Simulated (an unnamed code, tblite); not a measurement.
**The cluster W2N2: spin states and exact exchange**

Aim: set other spin states of the cluster W2N2 against its singlet, on many levels of theory.

Computed with the unnamed code, Gaussian basis. Level: as each input shows.

Plan: triplet, relaxed (GFN1-xTB, GFN2-xTB, PBE0-D4/def2-TZVP, PBE-D4/def2-TZVP, r2SCAN-D4/def2-TZVP, LC-ωPBE/def2-TZVP, revPBE-D4/def2-TZVP, CAM-B3LYP-D4/def2-TZVP, ωB97X-V/def2-TZVP, B2PLYP/def2-TZVP, LC-ωPBE(0.10)/def2-TZVP, LC-ωPBE(0.15)/def2-TZVP, LC-ωPBE(0.20)/def2-TZVP, LC-ωPBE(0.30)/def2-TZVP, RPA/def2-TZVP); quintet, relaxed (GFN1-xTB, GFN2-xTB, PBE0-D4/def2-TZVP, PBE-D4/def2-TZVP, r2SCAN-D4/def2-TZVP, LC-ωPBE/def2-TZVP, revPBE-D4/def2-TZVP, CAM-B3LYP-D4/def2-TZVP, ωB97X-V/def2-TZVP, B2PLYP/def2-TZVP, LC-ωPBE(0.10)/def2-TZVP, LC-ωPBE(0.15)/def2-TZVP, LC-ωPBE(0.20)/def2-TZVP, LC-ωPBE(0.30)/def2-TZVP, RPA/def2-TZVP); broken-symmetry singlet, at the geometry of the singlet (PBE0-D4/def2-TZVP, PBE-D4/def2-TZVP, r2SCAN-D4/def2-TZVP); the singlet's energies come from earlier runs.

**1. The relaxed structure**

The geometry is that of the singlet, from an earlier relaxation (PBE-D4/def2-TZVP). At that level it is the lowest of the isomers that a small search found.

4 atoms, charge 0, spin multiplicity 1.

Atoms are counted from 1 here; the program's logs count them from 0.

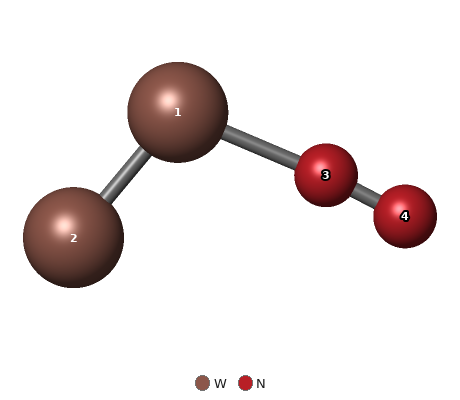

The geometry (tungsten brown, nitrogen red); atoms are numbered from 1 in the order of the file.

Coordinates:

```mol
N2W2
  3D, bonds by distance, orders not assigned

  4  3  0  0  0  0  0  0  0  0999 V2000
   -1.2611   -0.0272   -0.1177 W   0  0
   -0.9019   -2.0174   -0.5843 W   0  0
    0.5597    0.8261    0.2560 N   0  0
    1.6033    1.2184    0.4460 N   0  0
  1  2  8  0
  1  3  8  0
  3  4  8  0
M  END
```

W takes a core potential in the def2 sets. No spin-orbit coupling is included.

**2. Relaxing the triplet**

File in.yaml:

```yaml
crystal:
  periodic: [false, false, false]
  atoms:
    - {symbol: W, position_ang: [-1.261103, -0.027173, -0.117672]}
    - {symbol: W, position_ang: [-0.901862, -2.017390, -0.584309]}
    - {symbol: N, position_ang: [0.559717, 0.826137, 0.256032]}
    - {symbol: N, position_ang: [1.603258, 1.218426, 0.445958]}
basis:
  gaussian: {orbitals: def2-TZVP}
magnetization: {spin_polarized: true, initial_magnetization: 2}
hamiltonian: {xc: pbe, dispersion: d4}
scf: {lower_state_search: "off"}
output: {orbitals: {seedname: orbitals}}
relax: {f_tol: 0.02, max_steps: 100}
```

Run with:

```console
> dft run in.yaml --threads 4 --pin off --events-out ev --progress --plain --max-ram 3916MiB
```

What it wrote (excerpt; [...] marks lines left out):

```text
Functional definition: PBE
  name "PBE"
  cite "Perdew, Burke & Ernzerhof, Phys. Rev. Lett. 77, 3865 (1996) doi:10.1103/PhysRevLett.77.3865"
  parent pbe
[...]
958 factors; their error is unknown
[...]
mean field -6627.71071669 eV, -243.5638764146 hartree, gradient 2.6e-6 eV, S^2 2.084333; 0 other end points of the search recorded, 0 dependent functions left out
[...]
reference -6627.71075400 eV, -243.5638777860 hartree; 22, 20 occupied and 120, 122 virtual orbitals, 958 factors
relax step   1: F+E_penalty+E_count = -6627.84892620 eV  Δ(F+E_penalty+E_count) = +0.000e0 eV  max|allowed force component| = 3.077e0 eV/Å  Δτ_max = 0.0000 Å  (121 SCF iters, accepted)
[...]
relax step   6: F+E_penalty+E_count = -6628.00206783 eV  Δ(F+E_penalty+E_count) = -1.989e-4 eV  max|allowed force component| = 6.806e-3 eV/Å  Δτ_max = 0.0029 Å  (34 SCF iters, accepted)
Total energy: -6628.00210498 eV, -243.5745847370 hartree
Atom 0 at    -1.299371     0.059210    -0.099408 Å, force    -0.000298    -0.006806    -0.001730 eV/Å
Atom 1 at    -0.811131    -1.988393    -0.569073 Å, force    -0.001252     0.006256     0.001456 eV/Å
Atom 2 at     0.539863     0.751002     0.235466 Å, force    -0.003767    -0.001239    -0.000642 eV/Å
Atom 3 at     1.570649     1.178181     0.433024 Å, force     0.005317     0.001788     0.000916 eV/Å
Dipole moment:    -0.205653    -0.121700    -0.048546 e Å
Checks for a lower state left out: stability, starts, cluster_reference, orbital_swaps, neighbouring_geometries, increment
```

Wall time 12 s (4 threads of AMD EPYC 7R43, shared host).

The steps of the relaxation:

```
step  energy from step 1 (eV)  largest force component (eV/Å)
   1                   0.0000                          3.0767
   2                  -0.0501                          1.9462
   3                  -0.1458                          0.3634
   4                  -0.1508                          0.2689
   5                  -0.1529                          0.1132
   6                  -0.1531                          0.0068
```

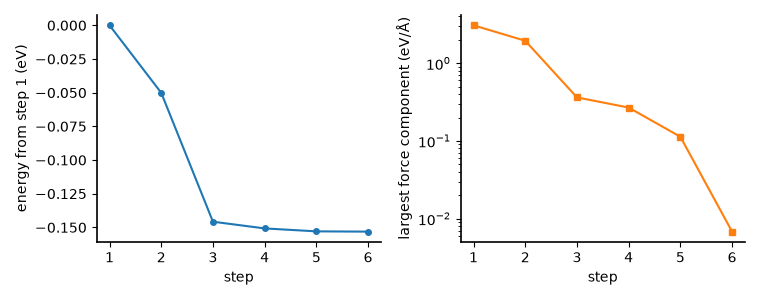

Energy and force, step by step.

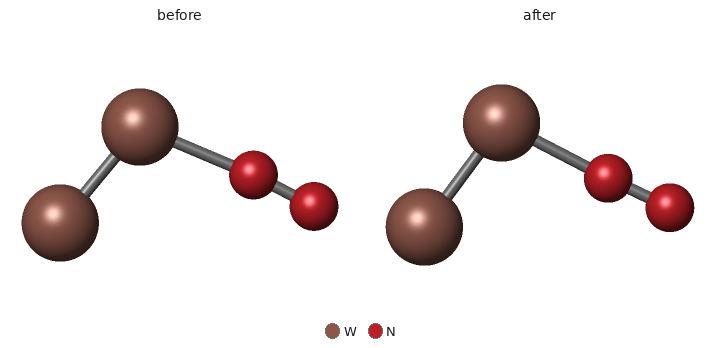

The geometry before (left) and after (right).

Close pairs (by a distance rule), those that changed most:

```
 bond  before (Å)  after (Å)  change (Å)
W1–W2       2.076      2.157      +0.081
W1–N3       2.045      1.993      -0.052
N3–N4       1.131      1.133      +0.002
```

**3. Triplet, first pass, PBE0-D4/def2-SVP**

start.molden holds the orbitals of an earlier run on this state, given as this run's starting guess.

File in.yaml:

```yaml
crystal:
  periodic: [false, false, false]
  atoms:
    - {symbol: W, position_ang: [-1.299371, 0.059210, -0.099408]}
    - {symbol: W, position_ang: [-0.811131, -1.988393, -0.569073]}
    - {symbol: N, position_ang: [0.539863, 0.751002, 0.235466]}
    - {symbol: N, position_ang: [1.570649, 1.178181, 0.433024]}
basis:
  gaussian: {orbitals: def2-SVP, initial_orbitals: start.molden}
magnetization: {spin_polarized: true, initial_magnetization: 2}
hamiltonian: {xc: pbe0, dispersion: d4}
output: {orbitals: {seedname: orbitals}}
```

Same command.

What it wrote (excerpt; [...] marks lines left out):

```text
Functional definition: PBE0
  name "PBE0"
  cite "Adamo & Barone, J. Chem. Phys. 110, 6158 (1999) doi:10.1063/1.478522"
  cite "Perdew, Burke & Ernzerhof, Phys. Rev. Lett. 77, 3865 (1996) doi:10.1103/PhysRevLett.77.3865"
  parent pbe
[...]
918 factors; integrals over basis functions are off by at most 9.9e-4 eV
[...]
mean field -6619.97865658 eV, -243.2797284465 hartree, gradient 4.1e-6 eV, S^2 2.719278; 17 other end points of the search recorded, 0 dependent functions left out
reference -6619.97868659 eV, -243.2797295495 hartree; 22, 20 occupied and 70, 72 virtual orbitals, 918 factors
Total energy: -6620.09939770 eV, -243.2841656010 hartree
```

It took 23 s on 4 threads of AMD EPYC 7R43, shared host.

Report: HOMO -4.08 eV, LUMO -2.53 eV (over both spins); ⟨S²⟩ 2.719 (pure: 2.00); the next solution that the search met lies 0.123 eV higher. Doubts: spin contamination.

**4. Triplet, GFN1-xTB**

Tight binding, by tblite at 300 K electronic temperature and without a spin-polarisation term:

```python
tblite.interface.Calculator('GFN1-xTB', numbers, positions, charge=0, uhf=2).singlepoint()
```

Energy -282.4909 eV.

**5. Triplet, GFN2-xTB**

Tight binding, by tblite at 300 K electronic temperature and without a spin-polarisation term:

```python
tblite.interface.Calculator('GFN2-xTB', numbers, positions, charge=0, uhf=2).singlepoint()
```

Energy -286.8166 eV.

**6. Triplet, PBE0-D4/def2-TZVP**

Changes to in.yaml since step 3:

```diff
@@ -8,5 +8,6 @@
 basis:
-  gaussian: {orbitals: def2-SVP, initial_orbitals: start.molden}
+  gaussian: {orbitals: def2-TZVP, initial_orbitals: start.molden}
 magnetization: {spin_polarized: true, initial_magnetization: 2}
 hamiltonian: {xc: pbe0, dispersion: d4}
+scf: {omitted_lower_state_checks: [starts]}
 output: {orbitals: {seedname: orbitals}}
```

The command is unchanged.

What it wrote (excerpt; [...] marks lines left out):

```text
Functional definition: PBE0
  name "PBE0"
  cite "Adamo & Barone, J. Chem. Phys. 110, 6158 (1999) doi:10.1063/1.478522"
  cite "Perdew, Burke & Ernzerhof, Phys. Rev. Lett. 77, 3865 (1996) doi:10.1103/PhysRevLett.77.3865"
  parent pbe
[...]
1110 factors; their error is unknown
[...]
mean field -6623.95736408 eV, -243.4259432505 hartree, gradient 4.0e-6 eV, S^2 2.783577; 0 other end points of the search recorded, 0 dependent functions left out
reference -6623.95739363 eV, -243.4259443365 hartree; 22, 20 occupied and 120, 122 virtual orbitals, 1110 factors
Total energy: -6624.07810475 eV, -243.4303803880 hartree
Checks for a lower state left out: starts
```

Run time: 6.5 s. Hardware: 4 threads of AMD EPYC 7R43, shared host; peak memory 0.56 GiB.

HOMO -4.11 eV, LUMO -2.55 eV (over both spins); ⟨S²⟩ 2.784 (pure: 2.00). Doubts: spin contamination.

**7. Triplet, PBE-D4/def2-TZVP**

Changes to in.yaml since step 6:

```diff
@@ -10,3 +10,3 @@
 magnetization: {spin_polarized: true, initial_magnetization: 2}
-hamiltonian: {xc: pbe0, dispersion: d4}
+hamiltonian: {xc: pbe, dispersion: d4}
 scf: {omitted_lower_state_checks: [starts]}
```

The command is unchanged.

What it wrote (excerpt; [...] marks lines left out):

```text
Functional definition: PBE
  name "PBE"
  cite "Perdew, Burke & Ernzerhof, Phys. Rev. Lett. 77, 3865 (1996) doi:10.1103/PhysRevLett.77.3865"
  parent pbe
[...]
958 factors; their error is unknown
[...]
mean field -6627.86110558 eV, -243.5694031046 hartree, gradient 5.9e-6 eV, S^2 2.201345; 0 other end points of the search recorded, 0 dependent functions left out
reference -6627.86114297 eV, -243.5694044786 hartree; 22, 20 occupied and 120, 122 virtual orbitals, 958 factors
Total energy: -6628.00213586 eV, -243.5745858715 hartree
Checks for a lower state left out: starts
```

Run time: 7 s. Hardware: 4 threads of AMD EPYC 7R43, shared host.

From the report: HOMO -3.92 eV, LUMO -3.74 eV (over both spins); ⟨S²⟩ 2.201 (pure: 2.00). Doubts: spin contamination.

**8. Triplet, r2SCAN-D4/def2-TZVP**

Changes to in.yaml since step 7:

```diff
@@ -10,3 +10,3 @@
 magnetization: {spin_polarized: true, initial_magnetization: 2}
-hamiltonian: {xc: pbe, dispersion: d4}
+hamiltonian: {xc: r2scan, dispersion: d4}
 scf: {omitted_lower_state_checks: [starts]}
```

The command is unchanged.

What it wrote (excerpt; [...] marks lines left out):

```text
Functional definition: r2SCAN
  name "r2SCAN"
  cite "Furness, Kaplan, Ning, Perdew & Sun, J. Phys. Chem. Lett. 11, 8208 (2020) doi:10.1021/acs.jpclett.0c02405"
  cite "Furness, Kaplan, Ning, Perdew & Sun, J. Phys. Chem. Lett. 11, 9248 (2020) doi:10.1021/acs.jpclett.0c03077"
  parent r2scan
[...]
958 factors; their error is unknown
[...]
mean field -6628.61775262 eV, -243.5972093702 hartree, gradient 9.2e-6 eV, S^2 2.829923; 0 other end points of the search recorded, 0 dependent functions left out
reference -6628.61777143 eV, -243.5972100615 hartree; 22, 20 occupied and 120, 122 virtual orbitals, 958 factors
Total energy: -6628.64522578 eV, -243.5982189902 hartree
Checks for a lower state left out: starts
```

Run time: 10 s. Hardware: 4 threads of AMD EPYC 7R43, shared host.

From the report: HOMO -3.36 eV, LUMO -3.06 eV (over both spins); ⟨S²⟩ 2.830 (pure: 2.00). Doubts: spin contamination.

**9. Triplet, LC-ωPBE/def2-TZVP**

Changes to in.yaml since step 8:

```diff
@@ -10,3 +10,3 @@
 magnetization: {spin_polarized: true, initial_magnetization: 2}
-hamiltonian: {xc: r2scan, dispersion: d4}
+hamiltonian: {xc: {name: LC-wPBE}}
 scf: {omitted_lower_state_checks: [starts]}
```

Same command.

What it wrote (excerpt; [...] marks lines left out):

```text
Functional definition: LC-wPBE
  name "LC-wPBE"
  cite "Vydrov & Scuseria, J. Chem. Phys. 125, 234109 (2006) doi:10.1063/1.2409292"
  cite "Heyd & Scuseria, J. Chem. Phys. 120, 7274 (2004) doi:10.1063/1.1668634"
  cite "Ernzerhof & Perdew, J. Chem. Phys. 109, 3313 (1998) doi:10.1063/1.476928"
  cite "Perdew, Burke & Ernzerhof, Phys. Rev. Lett. 77, 3865 (1996) doi:10.1103/PhysRevLett.77.3865"
  parent pbe
[...]
958 factors; their error is unknown
276 factors; integrals over basis functions are off by at most 3.9e-5 eV
[...]
mean field -6624.73392610 eV, -243.4544813784 hartree, gradient 1.3e-5 eV, S^2 3.485778; 0 other end points of the search recorded, 0 dependent functions left out
reference -6624.73392611 eV, -243.4544813787 hartree; 22, 20 occupied and 120, 122 virtual orbitals, 958 factors
Total energy: -6624.73392611 eV, -243.4544813787 hartree
Checks for a lower state left out: starts
```

Run time: 6 s. Hardware: 4 threads of AMD EPYC 7R43, shared host.

HOMO -6.29 eV, LUMO -0.64 eV (over both spins); ⟨S²⟩ 3.486 (pure: 2.00). Doubts: spin contamination.

**10. Triplet, revPBE-D4/def2-TZVP**

Changes to in.yaml since step 9:

```diff
@@ -10,3 +10,3 @@
 magnetization: {spin_polarized: true, initial_magnetization: 2}
-hamiltonian: {xc: {name: LC-wPBE}}
+hamiltonian: {xc: {name: revPBE}, dispersion: d4}
 scf: {omitted_lower_state_checks: [starts]}
```

Same command.

What it wrote (excerpt; [...] marks lines left out):

```text
Functional definition: revPBE
  name "revPBE"
  cite "Zhang & Yang, Phys. Rev. Lett. 80, 890 (1998) doi:10.1103/PhysRevLett.80.890"
  cite "Perdew, Burke & Ernzerhof, Phys. Rev. Lett. 77, 3865 (1996) doi:10.1103/PhysRevLett.77.3865"
[...]
958 factors; their error is unknown
[...]
mean field -6632.13482447 eV, -243.7264593767 hartree, gradient 9.1e-6 eV, S^2 2.355138; 1 other end points of the search recorded, 0 dependent functions left out
reference -6632.13487118 eV, -243.7264610935 hartree; 22, 20 occupied and 120, 122 virtual orbitals, 958 factors
Total energy: -6632.44146048 eV, -243.7377280423 hartree
Checks for a lower state left out: starts
```

Run time: 8 s. Hardware: 4 threads of AMD EPYC 7R43, shared host.

From the report: HOMO -3.64 eV, LUMO -3.50 eV (over both spins); ⟨S²⟩ 2.355 (pure: 2.00); the next solution that the search met lies 0.032 eV higher. Doubts: spin contamination.

**11. Triplet, CAM-B3LYP-D4/def2-TZVP**

Changes to in.yaml since step 10:

```diff
@@ -10,3 +10,3 @@
 magnetization: {spin_polarized: true, initial_magnetization: 2}
-hamiltonian: {xc: {name: revPBE}, dispersion: d4}
+hamiltonian: {xc: {name: CAM-B3LYP}, dispersion: d4}
 scf: {omitted_lower_state_checks: [starts]}
```

Launched as before.

What it wrote (excerpt; [...] marks lines left out):

```text
Functional definition: CAM-B3LYP
  name "CAM-B3LYP"
  cite "Yanai, Tew & Handy, Chem. Phys. Lett. 393, 51 (2004) doi:10.1016/j.cplett.2004.06.011"
  cite "Iikura, Tsuneda, Yanai & Hirao, J. Chem. Phys. 115, 3540 (2001) doi:10.1063/1.1383587"
  cite "Becke, Phys. Rev. A 38, 3098 (1988) doi:10.1103/PhysRevA.38.3098"
  cite "Lee, Yang & Parr, Phys. Rev. B 37, 785 (1988) doi:10.1103/PhysRevB.37.785"
[...]
1070 factors; their error is unknown
237 factors; integrals over basis functions are off by at most 3.0e-5 eV
[...]
mean field -6622.85747005 eV, -243.3855228903 hartree, gradient 3.8e-6 eV, S^2 2.759369; 0 other end points of the search recorded, 0 dependent functions left out
reference -6622.85757392 eV, -243.3855267073 hartree; 22, 20 occupied and 120, 122 virtual orbitals, 1070 factors
Total energy: -6622.98643440 eV, -243.3902622429 hartree
Checks for a lower state left out: starts
```

Run time: 7 s. Hardware: 4 threads of AMD EPYC 7R43, shared host; peak memory 0.6 GiB.

HOMO -5.24 eV, LUMO -1.88 eV (over both spins); ⟨S²⟩ 2.759 (pure: 2.00). Doubts: spin contamination.

**12. Triplet, ωB97X-V/def2-TZVP**

Changes to in.yaml since step 11:

```diff
@@ -10,3 +10,3 @@
 magnetization: {spin_polarized: true, initial_magnetization: 2}
-hamiltonian: {xc: {name: CAM-B3LYP}, dispersion: d4}
+hamiltonian: {xc: {name: wB97X-V}}
 scf: {omitted_lower_state_checks: [starts]}
```

Same command.

What it wrote (excerpt; [...] marks lines left out):

```text
Functional definition: wB97X-V
  name "wB97X-V"
  cite "Mardirossian & Head-Gordon, Phys. Chem. Chem. Phys. 16, 9904 (2014) doi:10.1039/C3CP54374A"
  cite "Becke, J. Chem. Phys. 107, 8554 (1997) doi:10.1063/1.475007"
  cite "Vydrov & Van Voorhis, J. Chem. Phys. 133, 244103 (2010) doi:10.1063/1.3521275"
[...]
      + integral(e_c_pw_opposite_spin*poly(b97_u_opposite, cos0, cos1)) + vv10(b, c)
[...]
1070 factors; their error is unknown
211 factors; integrals over basis functions are off by at most 4.9e-5 eV
[...]
mean field -6623.30937814 eV, -243.4021302062 hartree, gradient 9.4e-6 eV, S^2 2.702478; 0 other end points of the search recorded, 0 dependent functions left out
reference -6623.30937728 eV, -243.4021301746 hartree; 22, 20 occupied and 120, 122 virtual orbitals, 1070 factors
Total energy: -6623.30937728 eV, -243.4021301746 hartree
Checks for a lower state left out: starts
```

Wall time 23 s (4 threads of AMD EPYC 7R43, shared host); peak memory 0.78 GiB.

Report: HOMO -6.05 eV, LUMO -1.05 eV (over both spins); ⟨S²⟩ 2.702 (pure: 2.00). Doubts: spin contamination.

**13. Triplet, B2PLYP/def2-TZVP**

Changes to in.yaml since step 12:

```diff
@@ -10,4 +10,3 @@
 magnetization: {spin_polarized: true, initial_magnetization: 2}
-hamiltonian: {xc: {name: wB97X-V}}
+hamiltonian: {xc: {name: B2PLYP}}
 scf: {omitted_lower_state_checks: [starts]}
-output: {orbitals: {seedname: orbitals}}
```

Same command.

What it wrote (excerpt; [...] marks lines left out):

```text
Functional definition: B2PLYP
  name "B2PLYP"
  cite "Grimme, J. Chem. Phys. 124, 034108 (2006) doi:10.1063/1.2148954"
  cite "Becke, Phys. Rev. A 38, 3098 (1988) doi:10.1103/PhysRevA.38.3098"
  cite "Lee, Yang & Parr, Phys. Rev. B 37, 785 (1988) doi:10.1103/PhysRevB.37.785"
[...]
1143 factors; integrals over basis functions are off by at most 9.3e-4 eV
[...]
mean field -6607.58848823 eV, -242.8243981581 hartree, gradient 3.0e-6 eV, S^2 3.437349; 0 other end points of the search recorded, 0 dependent functions left out
2 core orbitals not correlated: weight in the atoms' cores, before any rotation towards them, 1.000 or more for the frozen orbitals, at most 0.000 for the correlated occupied ones
reference -6607.58862384 eV, -242.8244031417 hartree; 20, 18 occupied and 120, 122 virtual orbitals, 1143 factors
second order -39.06692281 eV of doubles, -0.00000000 eV of singles
Total energy: -6618.13669300 eV, -243.2120375335 hartree
Checks for a lower state left out: starts
```

It took 6 s on 4 threads of AMD EPYC 7R43, shared host.

⟨S²⟩ 3.437 (pure: 2.00). Doubts: spin contamination.

**14. Triplet, LC-ωPBE(0.10)/def2-TZVP**

Changes to in.yaml since step 13:

```diff
@@ -10,3 +10,4 @@
 magnetization: {spin_polarized: true, initial_magnetization: 2}
-hamiltonian: {xc: {name: B2PLYP}}
+hamiltonian: {xc: {name: LC-wPBE, parameters: {omega: 0.1/bohr}}}
 scf: {omitted_lower_state_checks: [starts]}
+output: {orbitals: {seedname: orbitals}}
```

Same command.

What it wrote (excerpt; [...] marks lines left out):

```text
Functional definition: LC-wPBE
  name "LC-wPBE"
  cite "Vydrov & Scuseria, J. Chem. Phys. 125, 234109 (2006) doi:10.1063/1.2409292"
  cite "Heyd & Scuseria, J. Chem. Phys. 120, 7274 (2004) doi:10.1063/1.1668634"
  cite "Ernzerhof & Perdew, J. Chem. Phys. 109, 3313 (1998) doi:10.1063/1.476928"
  cite "Perdew, Burke & Ernzerhof, Phys. Rev. Lett. 77, 3865 (1996) doi:10.1103/PhysRevLett.77.3865"
  parent pbe
[...]
  with omega = 0.1/bohr from the input
[...]
958 factors; their error is unknown
79 factors; integrals over basis functions are off by at most 1.0e-6 eV
[...]
mean field -6628.25189347 eV, -243.5837642944 hartree, gradient 5.0e-6 eV, S^2 2.225766; 1 other end points of the search recorded, 0 dependent functions left out
reference -6628.25189357 eV, -243.5837642982 hartree; 22, 20 occupied and 120, 122 virtual orbitals, 958 factors
Total energy: -6628.25189357 eV, -243.5837642982 hartree
Checks for a lower state left out: starts
```

Wall time 17 s (4 threads of AMD EPYC 7R43, shared host).

From the report: HOMO -5.30 eV, LUMO -2.34 eV (over both spins); ⟨S²⟩ 2.226 (pure: 2.00); the next solution that the search met lies 0.080 eV higher. Doubts: spin contamination.

**15. Triplet, LC-ωPBE(0.15)/def2-TZVP**

Changes to in.yaml since step 14:

```diff
@@ -10,3 +10,3 @@
 magnetization: {spin_polarized: true, initial_magnetization: 2}
-hamiltonian: {xc: {name: LC-wPBE, parameters: {omega: 0.1/bohr}}}
+hamiltonian: {xc: {name: LC-wPBE, parameters: {omega: 0.15/bohr}}}
 scf: {omitted_lower_state_checks: [starts]}
```

Launched as before.

What it wrote (excerpt; [...] marks lines left out):

```text
Functional definition: LC-wPBE
  name "LC-wPBE"
  cite "Vydrov & Scuseria, J. Chem. Phys. 125, 234109 (2006) doi:10.1063/1.2409292"
  cite "Heyd & Scuseria, J. Chem. Phys. 120, 7274 (2004) doi:10.1063/1.1668634"
  cite "Ernzerhof & Perdew, J. Chem. Phys. 109, 3313 (1998) doi:10.1063/1.476928"
  cite "Perdew, Burke & Ernzerhof, Phys. Rev. Lett. 77, 3865 (1996) doi:10.1103/PhysRevLett.77.3865"
  parent pbe
[...]
  with omega = 0.15/bohr from the input
[...]
958 factors; their error is unknown
105 factors; integrals over basis functions are off by at most 7.9e-6 eV
[...]
mean field -6627.89844090 eV, -243.5707751521 hartree, gradient 4.5e-6 eV, S^2 2.416965; 1 other end points of the search recorded, 0 dependent functions left out
reference -6627.89844094 eV, -243.5707751536 hartree; 22, 20 occupied and 120, 122 virtual orbitals, 958 factors
Total energy: -6627.89844094 eV, -243.5707751536 hartree
Checks for a lower state left out: starts
```

Wall time 17 s (4 threads of AMD EPYC 7R43, shared host).

From the report: HOMO -5.72 eV, LUMO -1.80 eV (over both spins); ⟨S²⟩ 2.417 (pure: 2.00); the next solution that the search met lies 0.043 eV higher. Doubts: spin contamination.

**16. Triplet, LC-ωPBE(0.20)/def2-TZVP**

Changes to in.yaml since step 15:

```diff
@@ -10,3 +10,3 @@
 magnetization: {spin_polarized: true, initial_magnetization: 2}
-hamiltonian: {xc: {name: LC-wPBE, parameters: {omega: 0.15/bohr}}}
+hamiltonian: {xc: {name: LC-wPBE, parameters: {omega: 0.2/bohr}}}
 scf: {omitted_lower_state_checks: [starts]}
```

The command is unchanged.

What it wrote (excerpt; [...] marks lines left out):

```text
Functional definition: LC-wPBE
  name "LC-wPBE"
  cite "Vydrov & Scuseria, J. Chem. Phys. 125, 234109 (2006) doi:10.1063/1.2409292"
  cite "Heyd & Scuseria, J. Chem. Phys. 120, 7274 (2004) doi:10.1063/1.1668634"
  cite "Ernzerhof & Perdew, J. Chem. Phys. 109, 3313 (1998) doi:10.1063/1.476928"
  cite "Perdew, Burke & Ernzerhof, Phys. Rev. Lett. 77, 3865 (1996) doi:10.1103/PhysRevLett.77.3865"
  parent pbe
[...]
  with omega = 0.2/bohr from the input
[...]
958 factors; their error is unknown
165 factors; integrals over basis functions are off by at most 4.9e-6 eV
[...]
mean field -6627.32418376 eV, -243.5496715914 hartree, gradient 8.2e-6 eV, S^2 2.652827; 0 other end points of the search recorded, 0 dependent functions left out
reference -6627.32418378 eV, -243.5496715924 hartree; 22, 20 occupied and 120, 122 virtual orbitals, 958 factors
Total energy: -6627.32418378 eV, -243.5496715924 hartree
Checks for a lower state left out: starts
```

Wall time 7 s (4 threads of AMD EPYC 7R43, shared host).

HOMO -5.49 eV, LUMO -1.21 eV (over both spins); ⟨S²⟩ 2.653 (pure: 2.00). Doubts: spin contamination.

[end of part 1 of 3]
